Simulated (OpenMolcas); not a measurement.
# Multiconfigurational calculation, with input and output: Yb³⁺

Yb³⁺, among 2 point charges of −2 e at 2.8 Å, linear (D∞h), whose field is part of the energies. Computed at this level: state-averaged SS-CASPT2, IPEA shift 0.25, imaginary shift 0.1 hartree, closed shells 5s 5p correlated, active space 13 electrons in the shell 4f, basis ANO-RCC-VDZP, DKH2 scalar Hamiltonian, spin-orbit coupling by RASSI with atomic mean-field integrals (OpenMolcas).

Input file:
```
&GATEWAY
Coord
1

Yb 0.0 0.0 0.0
Basis=ANO-RCC-VDZP
Group=XYZ
NoMove
AngMom=0.0 0.0 0.0
AMFI
XField
1 Angstrom 0
0.000000 0.000000 2.800000 -2.000000
&SEWARD
&RASSCF
FileOrb=start.orb
Symmetry=2
Spin=2
nActEl=13 0 0
Inactive=15 12
Ras2=0 7
CIRoot=7 7 1
SDav=7
CIMx=300
Iter=120 100
PrWF=0.3
OrbListing=Nothing
MaxOrb=0
>>> COPY $Project.JobIph JOB001
&RASSI
NrOfJobIphs=1 7
1 2 3 4 5 6 7
IphNames
JOB001
EJob
SpinOrbit
DIPRint=1.0
SOCoupling=1000.0
Subsets=2
Property=9
'ANGMOM' 1 'ANGMOM' 2 'ANGMOM' 3 'MLTPL  1' 1 'MLTPL  1' 2 'MLTPL  1' 3
'AMFI' 1 'AMFI' 2 'AMFI' 3
SOProperty=3
'ANGMOM' 1 'ANGMOM' 2 'ANGMOM' 3
>>> COPY JOB001 $Project.JobIph
&CASPT2
Multistate=7 1 2 3 4 5 6 7
NoMult
Frozen=14 9
IPEA=0.25
Imaginary=0.1
MaxIter=60
WThr=0.0 0.3 0.05
PrWF=0.5
NoMix
```

The file start.orb holds starting orbitals from an earlier step. A driver script formed the levels outside the program, from RASSI's spin-orbit matrix and the CASPT2 energies (for multi-state variants, the effective Hamiltonian), averaged over the components of each term or state. The log and the time are those of the CASPT2 step.

Hardware: 1 CPU thread, shared host.

Launched with:
```bash
OMP_NUM_THREADS=1 MOLCAS_MEM=2252 MOLCAS_PROJECT=a pymolcas a.inp > a.log  # once for each step of the input, in one work folder
```

Log (extracts):
```
--- CASPT2 ---
Orbital specifications:
      -----------------------

      Symmetry species                           1   2
                                                ag  au
      Frozen orbitals                           14   9
      Inactive orbitals                          1   3
      Active orbitals                            0   7
      Secondary orbitals                        21  13
      Deleted orbitals                           0   0
      Number of basis functions                 36  32
Type of calculation                        SS-CASPT2
      Fock operator                              state-specific
      IPEA shift                                 0.25
      Real shift                                 0.00
      Imaginary shift                            0.10
      The input orbitals will be transformed to quasi-canonical
Reference energy:      -14047.3039965403
      E2 (Non-variational):      -0.7811734727
      Shift correction:          -0.0001781414
      E2 (Variational):          -0.7813516141
      Total energy:          -14048.0853481544
      Residual norm:              0.0000000362
      Reference weight:           0.90313
      Contributions to the CASPT2 correlation energy
      Active & Virtual Only:         -0.4693389244
      One Inactive Excited:          -0.1910176576
      Two Inactive Excited:          -0.1208168907
Reference energy:      -14047.3026945519
      E2 (Non-variational):      -0.7811861103
      Shift correction:          -0.0001783866
      E2 (Variational):          -0.7813644968
      Total energy:          -14048.0840590487
      Residual norm:              0.0000007553
      Reference weight:           0.90309
      Contributions to the CASPT2 correlation energy
      Active & Virtual Only:         -0.4693168208
      One Inactive Excited:          -0.1910449694
      Two Inactive Excited:          -0.1208243201
::    CASPT2 Root  1     Total energy: -14048.08534815
::    CASPT2 Root  2     Total energy: -14048.08405905
::    CASPT2 Root  3     Total energy: -14048.08405905
::    CASPT2 Root  4     Total energy: -14048.08019324
::    CASPT2 Root  5     Total energy: -14048.08019322
::    CASPT2 Root  6     Total energy: -14048.07564144
::    CASPT2 Root  7     Total energy: -14048.07564144
```

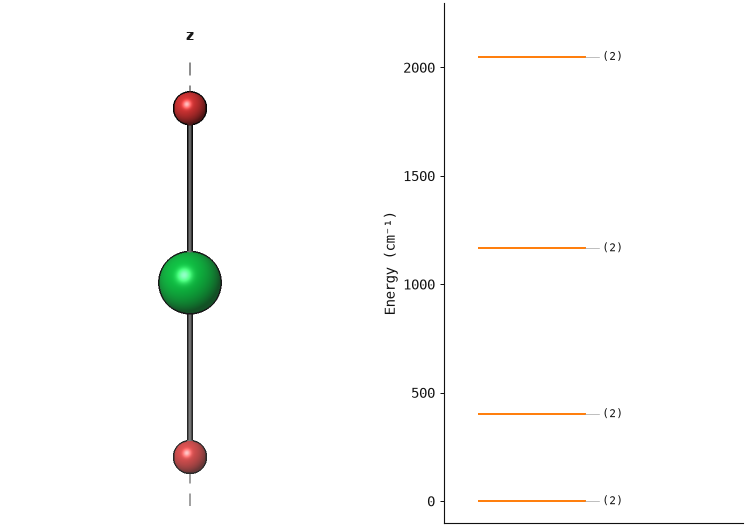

Yb³⁺ (4f¹³) among 2 point charges of −2 e at 2.8 Å, arranged as: linear (D∞h), with its levels. Labels give the representation in O, Td, D4 or D3 as the site allows (double group for half-integer spin) where it could be assigned and, in brackets, the degeneracy; spin-free states, where drawn, share the zero of the spin-orbit levels. The ground level is a Kramers doublet, 100 % from states of spin multiplicity 2, effective J = 3.50, with |mJ| = 1/2 the largest share (100 %). Its principal g values are 1.17, 4.58 and 4.58, easy-plane. The next level lies at 401 cm⁻¹. The lowest J multiplet spreads over 2,050 cm⁻¹.

Key numbers:

```tsv
quantity	value
outcome	converged
energy of the lowest spin-free term	−14048.08535 hartree
energy of the lowest spin-orbit level	−14048.10546 hartree
CASPT2 correlation energy	−0.7814 hartree
largest spread among components of a term	0.0 cm⁻¹
lowest reference weight	0.903
wall time	0.92 s
```

Remarks:

To bear in mind: point charges have no covalency.
